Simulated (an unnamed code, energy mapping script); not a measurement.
**GdS: energy mapping under PBE+U (6 eV)**

Wanted: the magnetic order of GdS, its couplings and an estimate of its ordering temperature, by PBE+U (6 eV).

Program: the unnamed code. Level of theory: PBE with U = 6 eV on Gd f, ortho-atomic projectors; plane waves, U on orthogonalised atomic orbitals unless named otherwise, collinear spin, no spin–orbit coupling. Results are calculated unless marked as measured.

## 1. Set-up

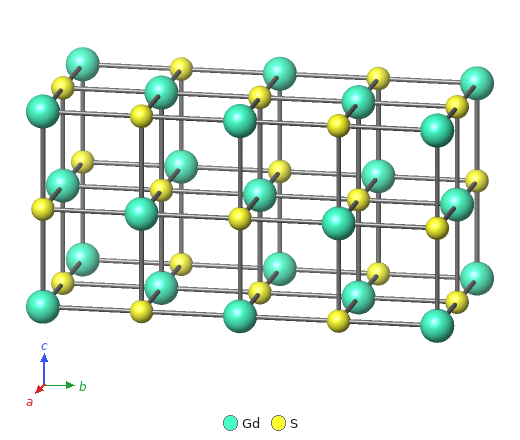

The starting structure, seen slightly off an axis (gadolinium teal, sulfur yellow). 1×2×1 cells are drawn. This picture shows the conventional cell, with its axes. Some periodic images of atoms are drawn too.

The cell comes from a database of computed structures, and need not be the one that the compound takes in experiment.

A Hubbard U penalises fractional filling of the shell. It raises the cost of virtual hops to the neighbours, so couplings that rest on such hops usually weaken.

## 2. Probe run

One run in the crystal's own cell, under PBE with U = 5.7 eV on Gd f, ortho-atomic projectors, shows which elements keep a moment. Transition or f elements with 0.3 μB or more enter the spin model; moments induced on other atoms do not.

input.yaml reads:

```yaml
crystal:
  lattice:
    - [0.0, 2.795598396, 2.795598396]
    - [2.795598396, 0.0, 2.795598396]
    - [2.795598396, 2.795598396, 0.0]
  atoms:
    - { symbol: Gd, position: [0.0, 0.0, 0.0], spin: 7.0 }
    - { symbol: S, position: [0.5, 0.5, 0.5] }
magnetization:
  spin_polarized: true
kpoints:
  mp_grid: { grid: [8, 8, 8] }
hamiltonian:
  xc: pbe
  hubbard:
    sites: [{ species: Gd, l: f, u_eff: 5.7 }]
    projectors: ortho-atomic
scf:
  occupations: { method: fermi_dirac, width: 0.05 }
output:
  eigenvalues: true
```

Command:

```sh
> dft run input.yaml --threads 4 --pin off --max-ram 8192MiB --backend cpu --events-out ev --progress --plain --runs-dir out
```

Numbers of over 12 decimals in the logs are rounded to 6 here.

Output:

```text
Engine: dft, aarch64-unknown-linux-gnu
Pseudopotentials: kind: paw
Pseudopotential: Gd, paw, valence charge 18, recommended cutoff 420 eV (normal), Gd.paw
Pseudopotential: S, paw, valence charge 6, recommended cutoff 420 eV (normal), S.paw
Functional definition: PBE
  parameter kappa = 0.804
  parameter beta = 0.066725
  exchange = pbe_x(kappa = kappa, mu = beta*pi^2/3)
  correlation = pbe_c(beta = beta)
Crystal: 2 atoms, lattice volume = 43.697 Å³
Basis set: ecut = 420 eV, 869 PW (Γ)
Bands: 20, of which v1, the nominal top of the filled ones, is band 12 counted from 1 (11 counted from 0)
Symmetry: 48 space group operations
Space group: Fm-3m (ITA 225), of the structure as read, at distance tolerance 3.5e-5 Å
Magnetic group: BNS 225.116 (UNI 1618), of the structure as read, at distance tolerance 3.5e-5 Å
k-points: 29 of 512
Non-local potential: Gd, projectors of the file, l = 0: 3, l = 1: 2, l = 2: 2, l = 3: 3
Non-local potential: S, projectors of the file, l = 0: 2, l = 1: 2, l = 2: 2
PAW form: soft (Blöchl's): semilocal exchange-correlation on the pseudo side does not see the compensation charge
PAW one-centre angular grid: Gd, 590 points (default); XC on 64 Gauss nodes
PAW one-centre angular grid: S, 110 points (default); XC on 64 Gauss nodes
Initial density: superposition of atomic densities (chi_scale 0.1, normalization cell, long waves kept (reshape's long-wave potential 0.00 eV rms))
Starting moments: Σ|m| = 7 μB on 1 of 2 sites
Initial wavefunctions: pseudopotential atomic-orbital guess
Functional: x = pbe(κ = 0.804, μ = 0.219515), c = pbe(β = 0.066725)
iter 1 solved again at ethr=1.06e-3 eV; its pass at ethr=3.10e-3 eV (dr2=2.55e-1 eV) is discarded
SCF iter   1: F=—  HF=-10237.526902 eV  |F-HF|=—  |Δ(HF+E_count)|=         —  Δρ=2.97e-2 (↑2.48e-2 ↓2.97e-2)  dr2=2.56e-1  dr2_m=2.17e-1  M=6.962 μB ∫|m|=7.043 μB  β_m=0.30  ethr=1.06e-3  ⟨swp⟩=1.0  Hψ=7301  notcnv=0
Mixer restart at iter 1: flushing history
preconditioner: auto → Kerker (q_TF=auto, 2.469 Å⁻¹)  [metal: Δε(μ)=0.045 eV  Ē_g=13.744 eV  σ=0.050 eV  W_gap=0.21  n_scr=14 (ndim 8)  ℏωp=26.3 eV  f_vac=0.000  D(μ)=2.13/eV (n_scr^D=14)]
spin=Collinear: Kerker preconditioning applied to the charge; magnetization (m = ρ↑ − ρ↓) channel mixes plain (no charge-response kernel on spin).
SCF iter   2: F=—  HF=-10237.595987 eV  |F-HF|=—  |Δ(HF+E_count)|=   6.91e-2  Δρ=2.69e-2 (↑1.69e-2 ↓2.69e-2)  dr2=1.17e-1  dr2_m=1.46e-1  M=7.008 μB ∫|m|=7.085 μB  β_m=0.65  ethr=1.06e-3  ⟨swp⟩=1.7  Hψ=1359  notcnv=0
SCF iter   3: F=—  HF=-10238.095554 eV  |F-HF|=—  |Δ(HF+E_count)|=   5.00e-1  Δρ=6.35e-3 (↑5.33e-3 ↓6.35e-3)  dr2=2.94e-3  dr2_m=1.24e-2  M=7.168 μB ∫|m|=7.234 μB  β_m=0.67  ethr=4.86e-4  ⟨swp⟩=2.7  Hψ=2732  notcnv=0  defer=2
[...]
SCF iter   7: F=—  HF=-10238.102641 eV  |F-HF|=—  |Δ(HF+E_count)|=   6.71e-5  Δρ=6.15e-5 (↑5.58e-5 ↓6.15e-5)  dr2=1.87e-6  dr2_m=8.66e-7  M=7.239 μB ∫|m|=7.308 μB  β_m=0.96  ethr=1.56e-7  ⟨swp⟩=2.0  Hψ=1934  notcnv=0  defer=5
SCF iter   8: F=—  HF=-10238.102647 eV  |F-HF|=—  |Δ(HF+E_count)|=   5.78e-6  Δρ=2.60e-5 (↑1.09e-5 ↓2.60e-5)  dr2=1.68e-7  dr2_m=1.15e-7  M=7.240 μB ∫|m|=7.310 μB  β_m=0.98  ethr=7.78e-9  ⟨swp⟩=2.0  Hψ=1875  notcnv=0  defer=5
SCF iter   9: F=—  HF=-10238.102647 eV  |F-HF|=—  |Δ(HF+E_count)|=   4.55e-7  Δρ=9.38e-6 (↑3.65e-6 ↓9.38e-6)  dr2=4.42e-8  dr2_m=1.22e-8  M=7.240 μB ∫|m|=7.310 μB  β_m=0.99  ethr=6.98e-10  ⟨swp⟩=2.4  Hψ=1859  notcnv=0  defer=5
SCF iter  10: F=-10238.102647 eV  HF=-10238.102647 eV  |F-HF|=1.59e-8  |Δ(HF+E_count)|=   6.75e-8  Δρ=6.16e-6 (↑9.70e-7 ↓6.16e-6)  dr2=1.64e-8  dr2_m=3.79e-9  M=7.240 μB ∫|m|=7.310 μB  ethr=1.84e-10  ⟨swp⟩=1.4  Hψ=3202  notcnv=0
SCF 1 converged in 10 iterations: F = -10238.102647 eV  dr2 = 1.64e-8
[...]
the search or the solves at the SCF's close seem to have found levels that the self-consistency loop had missed (the run counts 2). By its estimate they hold under 1e-12 electrons; where the run keeps them, the occupations were computed again with them
SCF converged after 10 iterations
Magnetization: 7.2404 μB (15.6202 up, 8.3798 down)
Absolute magnetization: 7.3105 μB (∫|ρ↑−ρ↓|, with the PAW one-centre terms)
Spin contamination: 0.0093 ħ² per cell (⟨S²⟩ above its minimum at these occupations)
Per-site moments (μB) at R_I (Å): [(7.056368, 1.15318433835), (-0.030981, 1.15318433835)]
Free energy (F): -10238.102647 eV
Harris-Foulkes:  -10238.102647 eV  (|F-HF|=1.59e-8)
Internal energy: -10238.094333 eV  (E = F + TS)
E sigma→0 (E₀):  -10238.098490 eV
Entropy (-TS):   -0.008314 eV (-4.157 meV/atom)
Fermi energy:    13.887304 eV
--- Per-component energies (eV) ---
  E_band       = -11.515154
  E_kinetic    = 515.976750
  E_local      = -2144.015650  (includes V_loc(G=0)·N_el)
  E_nonlocal   = 312.164401
  E_hartree    = 887.376671
  E_xc         = -333.936036
  E_vxc        = -345.119108  (∫ρ·V_xc dr)
  E_hubbard    = 0.136402  (on-site DFT+U / exact-exchange correction)
  E_vhub       = -19.772495  (the Hubbard potential's part of the band-sum identity)
  E_paw        = -7047.268370  (= ΣΔE_a)
  E_vpaw       = -105.494886  (= ΣTr[D̂ρ^β])
  E_aug_tail   = 0.000002  (compensation charges beyond the density's cutoff)
  E_ewald      = -2428.528503
  E_smearing   = -0.008314  (= −TS)
  E_closure    = -0.000000  (closes the sum)
  Σ components = -10238.102647   (vs F -10238.102647, Δ=0.00e0)
--- Band table (eV; the first three rows and the last of 58) ---
  k-point 0 ↑: bands = [... 8 lower, 5.0748, 5.1557, 5.1557, 5.1557, 10.7726, 10.7726, 10.7726, 13.4278, ... 4 higher]
  k-point 1 ↑: bands = [... 8 lower, 5.0816, 5.1456, 5.1456, 5.1561, 9.9090, 10.2653, 10.2653, 13.6404, ... 4 higher]
  k-point 2 ↑: bands = [... 8 lower, 5.0993, 5.1228, 5.1228, 5.1571, 8.4946, 9.4372, 9.4372, 14.0599, ... 4 higher]
  k-point 28 ↓: bands = [... 8 lower, 14.8102, 14.8102, 16.0281, 16.0403, 16.0403, 16.1216, 16.1472, 16.4370, ... 4 higher]
Occupation matrices written to <dir>
```

Wall time 1.8 s (4 threads of Arm Neoverse V1, shared host); peak memory 0.39 GiB; 5.7 s of CPU time.

Spin moment in the sphere by atom:

```tsv
atom	spin moment in the sphere (μB)
Gd1	7.06
S2	-0.03
```

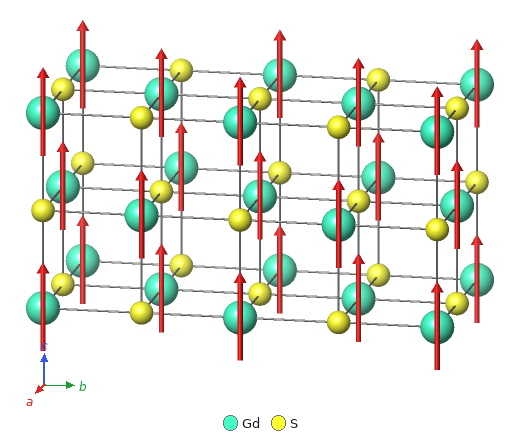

Spin moment in the sphere as arrows, the longest 7.06 μB. Up and down stand for the sign. Arrows give size and sign along the axis of quantisation, drawn up and down the page. 1×2×1 conventional cells are drawn. Some periodic images of atoms are drawn too.

The run ends ferromagnetic; Gd carries the moments.

## 3. Seed run in the crystal's own cell

A corrected shell can settle in several orbital fillings. One parallel run, with an occupation width a fifth wider than the orders use, therefore is to supply the occupation matrices. All orders start from them.

input.yaml, the sections that differ from step 2:

```yaml
kpoints:
  mp_grid: { grid: [10, 10, 10] }
hamiltonian:
  xc: pbe
  hubbard:
    sites: [{ species: Gd, l: f, u_eff: 6.0 }]
    projectors: ortho-atomic
scf:
  occupations: { method: fermi_dirac, width: 0.06 }
# crystal, magnetization, output: as in step 2
```

Output:

```text
[...]
Crystal: 2 atoms, lattice volume = 43.697 Å³
Basis set: ecut = 420 eV, 869 PW (Γ)
Bands: 20, of which v1, the nominal top of the filled ones, is band 12 counted from 1 (11 counted from 0)
Symmetry: 48 space group operations
[...]
k-points: 47 of 1000
[...]
Starting moments: Σ|m| = 7 μB on 1 of 2 sites
[...]
SCF iter   3: F=—  HF=-10238.100314 eV  |F-HF|=—  |Δ(HF+E_count)|=   5.30e-1  Δρ=5.86e-3 (↑5.43e-3 ↓5.86e-3)  dr2=2.67e-3  dr2_m=1.15e-2  M=7.167 μB ∫|m|=7.237 μB  β_m=0.66  ethr=4.91e-4  ⟨swp⟩=7.1  Hψ=16589  notcnv=0  defer=34
automatic band count: the SCF goes on with 24 bands, as 20 were too few: the levels above may hold too much charge
SCF iter   4: F=—  HF=-10238.087151 eV  |F-HF|=—  |Δ(HF+E_count)|=   1.32e-2  Δρ=3.87e-3 (↑3.76e-3 ↓3.87e-3)  dr2=4.83e-3  dr2_m=4.84e-3  M=7.198 μB ∫|m|=7.268 μB  β_m=0.66  ethr=1.11e-5  ⟨swp⟩=2.5  Hψ=5331  notcnv=0  defer=268
[...]
SCF iter   9: F=-10238.098462 eV  HF=-10238.098462 eV  |F-HF|=1.06e-8  |Δ(HF+E_count)|=   3.25e-7  Δρ=6.84e-6 (↑3.03e-6 ↓6.84e-6)  dr2=1.77e-8  dr2_m=7.83e-9  M=7.218 μB ∫|m|=7.293 μB  ethr=2.55e-10  ⟨swp⟩=5.5  Hψ=9867  notcnv=0
SCF 1 converged in 9 iterations: F = -10238.098462 eV  dr2 = 1.77e-8
[...]
SCF converged after 9 iterations
Magnetization: 7.2182 μB (15.6091 up, 8.3909 down)
Absolute magnetization: 7.2926 μB (∫|ρ↑−ρ↓|, with the PAW one-centre terms)
[...]
Per-site moments (μB) at R_I (Å): [(7.050719, 1.15318433835), (-0.033800, 1.15318433835)]
Free energy (F): -10238.098462 eV
[...]
Internal energy: -10238.087481 eV  (E = F + TS)
E sigma→0 (E₀):  -10238.092972 eV
Entropy (-TS):   -0.010981 eV (-5.490 meV/atom)
Fermi energy:    13.962512 eV
[...]
--- Band table (eV; the first three rows and the last of 94) ---
  k-point 0 ↑: bands = [... 8 lower, 4.9131, 4.9934, 4.9934, 4.9934, 10.7733, 10.7733, 10.7733, 13.4330, ... 8 higher]
  k-point 1 ↑: bands = [... 8 lower, 4.9176, 4.9868, 4.9868, 4.9937, 10.1745, 10.4238, 10.4238, 13.5881, ... 8 higher]
  k-point 2 ↑: bands = [... 8 lower, 4.9296, 4.9702, 4.9702, 4.9944, 9.0542, 9.7593, 9.7593, 13.8602, ... 8 higher]
  k-point 46 ↓: bands = [... 8 lower, 14.0304, 15.5301, 16.1597, 16.1702, 16.1837, 16.2561, 16.2836, 16.4551, ... 8 higher]
Occupation matrices written to <dir>
```

Wall time 2.7 s (4 threads); peak memory 0.43 GiB; 8.5 s of CPU time.

Read from the output:

| Property | Result |
| --- | --- |
| final state | ferromagnetic |
| electrons in the corrected shells | 7.032 e |
| largest moment | 7.051 μB |

## 4. Parallel start in cell A (4 atoms)

The parallel order is the zero of energy for this cell and mesh.

input.yaml reads:

```yaml
crystal:
  lattice:
    - [0.0, -2.795598396, -2.795598396]
    - [-2.795598396, 0.0, -2.795598396]
    - [2.795598396, 2.795598396, -5.591196792]
  atoms:
    - { symbol: Gd, position: [0.5, 0.5, 0.5], spin: 7.0 }
    - { symbol: Gd, position: [0.0, 0.0, 0.0], spin: 7.0 }
    - { symbol: S, position: [0.75, 0.75, 0.75] }
    - { symbol: S, position: [0.25, 0.25, 0.25] }
magnetization:
  spin_polarized: true
kpoints:
  mp_grid: { grid: [9, 9, 9] }
hamiltonian:
  xc: pbe
  hubbard:
    sites:
      - { species: Gd, l: f, u_eff: 6.0 }
      - { site: 0, l: f, u_eff: 6.0, starting_ns: [{ spin: up, occupation_matrix: gd1_major }, { spin: down, occupation_matrix: gd1_minor }] }
      - { site: 1, l: f, u_eff: 6.0, starting_ns: [{ spin: up, occupation_matrix: gd1_major }, { spin: down, occupation_matrix: gd1_minor }] }
    projectors: ortho-atomic
    occupation_matrices:
      gd1_major:
        matrix:
          - [0.999, 0.0, 0.0, 0.0, 0.0, 0.0, 0.0]
          - [0.0, 0.999, 0.0, 0.0, 0.0, 0.0, 0.0]
          - [0.0, 0.0, 0.999, 0.0, 0.0, 0.0, 0.0]
          - [0.0, 0.0, 0.0, 0.999, 0.0, 0.0, 0.0]
          - [0.0, 0.0, 0.0, 0.0, 0.999, 0.0, 0.0]
          - [0.0, 0.0, 0.0, 0.0, 0.0, 0.999, 0.0]
          - [0.0, 0.0, 0.0, 0.0, 0.0, 0.0, 0.999]
      gd1_minor:
        matrix:
          - [0.009, 0.0, 0.0, 0.0, 0.0, 0.0, 0.0]
          - [0.0, 0.005, 0.0, 0.0, 0.0, -0.002, 0.0]
          - [0.0, 0.0, 0.005, 0.0, 0.0, 0.0, 0.002]
          - [0.0, 0.0, 0.0, 0.003, 0.0, 0.0, 0.0]
          - [0.0, 0.0, 0.0, 0.0, 0.003, 0.0, 0.0]
          - [0.0, -0.002, 0.0, 0.0, 0.0, 0.007, 0.0]
          - [0.0, 0.0, 0.002, 0.0, 0.0, 0.0, 0.007]
scf:
  occupations: { method: fermi_dirac, width: 0.05 }
output:
  eigenvalues: true
  write_density: true
  write_potential: true
  elf: true
  volumetric_format: npy
```

Output:

```text
Warning: crystal.symmetry: narrowed to the stabiliser of the occupation matrices — unitary ops 24 → 8; lowered by the specified shells (site 0, l: f), (site 1, l: f); largest admitted image defect 2.7e-15, smallest excluded 9.1e-4 — at a rounding scale rather than a splitting's, so precision (not physics) most likely lowered the group: (i) a fixed point transcribed at too few decimals — re-emit the block at full precision (to 7 decimals or more, rounded to nearest) from a symmetrised source (a converged report's `n_mat` / `n_mat_spinor`) (of a frozen-density pass: in the run whose state it reads); [rest of the remark cut]
[...]
Crystal: 4 atoms, lattice volume = 87.395 Å³
Basis set: ecut = 420 eV, 1731 PW (Γ)
Bands: 38, of which v1, the nominal top of the filled ones, is band 24 counted from 1 (23 counted from 0)
Symmetry: 8 space group operations
k-points: 205 of 729
[...]
Starting moments: Σ|m| = 14 μB on 2 of 4 sites
[...]
SCF iter   7: F=—  HF=-20476.199865 eV  |F-HF|=—  |Δ(HF+E_count)|=   4.32e-3  Δρ=1.75e-4 (↑1.75e-4 ↓1.11e-4)  dr2=3.13e-5  dr2_m=4.69e-6  M=14.385 μB ∫|m|=14.548 μB  β_m=0.30  ethr=5.30e-7  ⟨swp⟩=2.0  Hψ=27752  notcnv=0  defer=755
[...]
spin-set hold released at iteration 7 (site moments contracting): the magnetisation degrees of freedom join the quasi-Newton model from the next iteration; the mixer history was flushed
SCF iter   8: F=—  HF=-20476.201996 eV  |F-HF|=—  |Δ(HF+E_count)|=   2.13e-3  Δρ=1.55e-4 (↑1.55e-4 ↓1.35e-4)  dr2=3.89e-5  dr2_m=4.43e-6  M=14.385 μB ∫|m|=14.548 μB  β_m=0.65  ethr=6.53e-8  ⟨swp⟩=2.0  Hψ=24796  notcnv=0  defer=758
[...]
SCF iter  12: F=-20476.204285 eV  HF=-20476.204285 eV  |F-HF|=1.96e-8  |Δ(HF+E_count)|=   3.40e-7  Δρ=3.64e-6 (↑3.23e-6 ↓3.64e-6)  dr2=4.70e-8  dr2_m=2.51e-10  M=14.385 μB ∫|m|=14.546 μB  ethr=2.08e-10  ⟨swp⟩=4.9  Hψ=58566  notcnv=0
SCF 1 converged in 12 iterations: F = -20476.204285 eV  dr2 = 4.70e-8
[...]
SCF converged after 12 iterations
Magnetization: 14.3852 μB (31.1926 up, 16.8074 down)
Absolute magnetization: 14.5464 μB (∫|ρ↑−ρ↓|, with the PAW one-centre terms)
[...]
Per-site moments (μB) at R_I (Å): [(7.043378, 1.15318433835), (7.043378, 1.153184), (-0.037552, 1.153184), (-0.037552, 1.15318433835)]
Free energy (F): -20476.204285 eV
[...]
Internal energy: -20476.193432 eV  (E = F + TS)
E sigma→0 (E₀):  -20476.198858 eV
Entropy (-TS):   -0.010853 eV (-2.713 meV/atom)
Fermi energy:    13.937308 eV
[...]
--- Specified on-site occupations, and those of the state reported ---
  electrons in the specified blocks: 14.0640 specified, 14.0652 found
  site 1 (l=f) ↓: largest change of an orbital's occupation 0.0008; electrons 0.0390 specified, 0.0399 found; spectral distance 0.0011
[...]
site 0 (l=f) ↑: largest change of an orbital's occupation 0.0002; electrons 6.9930 specified, 6.9927 found; spectral distance 0.0004
[...]
--- Band table (eV; the first three rows and the last of 410) ---
  k-point 0 ↑: bands = [... 20 lower, 4.9952, 4.9954, 4.9982, 5.0404, 6.8827, 8.6182, 8.6182, 10.7746, ... 10 higher]
  k-point 1 ↑: bands = [... 20 lower, 4.9931, 4.9954, 4.9981, 5.0221, 6.9822, 8.6618, 8.6618, 10.5659, ... 10 higher]
  k-point 2 ↑: bands = [... 20 lower, 4.9872, 4.9872, 4.9957, 4.9979, 7.2615, 8.7907, 8.7907, 10.0623, ... 10 higher]
  k-point 204 ↓: bands = [... 20 lower, 16.1136, 16.1147, 16.1212, 16.1461, 16.1572, 16.1622, 16.2778, 16.2790, ... 10 higher]
Occupation matrices written to <dir>
```

Run time: 30 s. Hardware: 4 threads; peak memory 1.3 GiB; 1.9 min of CPU time.

Spin moment in the sphere by atom:

```tsv
atom	spin moment in the sphere (μB)
Gd1	7.04
Gd2	7.04
S3	-0.04
S4	-0.04
```

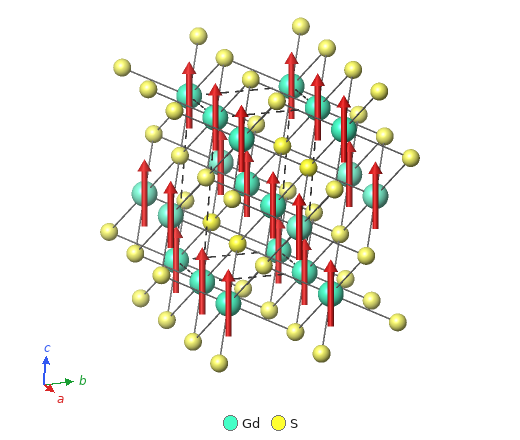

Spin moment in the sphere as arrows, the longest 7.04 μB. Up and down stand for the sign. Arrows give size and sign along the axis of quantisation, drawn up and down the page. 2×1×1 cells are drawn. Some periodic images of atoms are drawn too.

The run ends ferromagnetic.

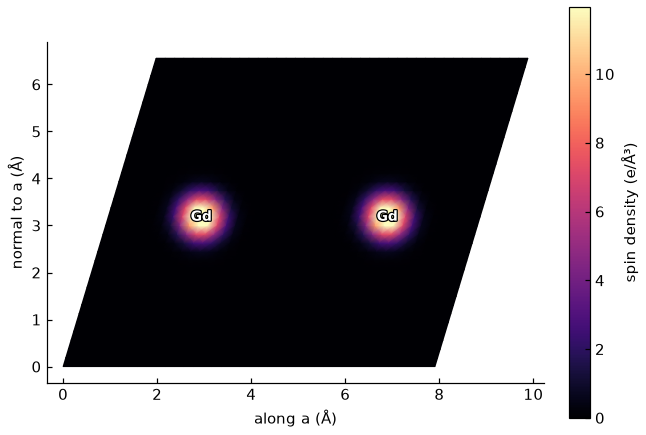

Spin density in the ac plane at fractional y = 0.000, with atoms of Gd within 0.2 Å of it. The map starts off the cell's origin, so that atoms lie inside it.

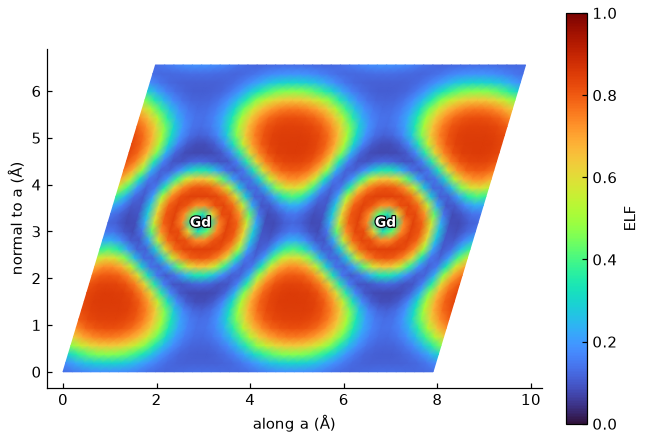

ELF in the ac plane at fractional y = 0.000, with atoms of Gd within 0.2 Å of it. It is the smooth field of the valence electrons, not physical close to the nuclei. The map starts off the cell's origin, so that atoms lie inside it.

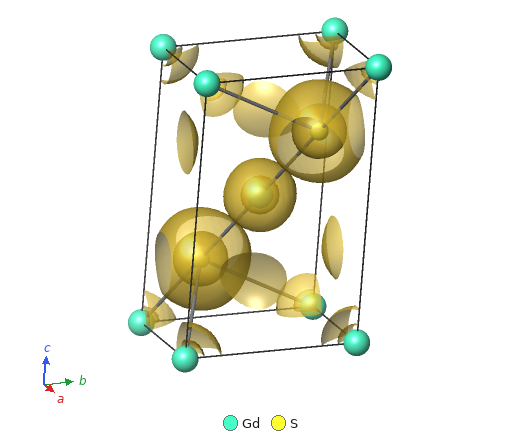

Surface of ELF = 0.77. Bonds to atoms that aren't drawn are left out.

(Continued in part 2 of 2.)

[Logs and program files are shortened in this print: banners, set-up blocks, solver, clock and traceback lines can be left out without a mark of their own.]

[Logs are printed without paths, hosts, clocks, repeated set-up lines and the standing remarks that a program may print on its own settings, such as how far it seeks lower states.]

[Hosts, paths, dates, database ids (printed as entryN), source tags and the programs' standing remarks are cut or masked in the printed files.]

[Where a cell is said to come from a database of computed structures, the database is the Materials Project.]
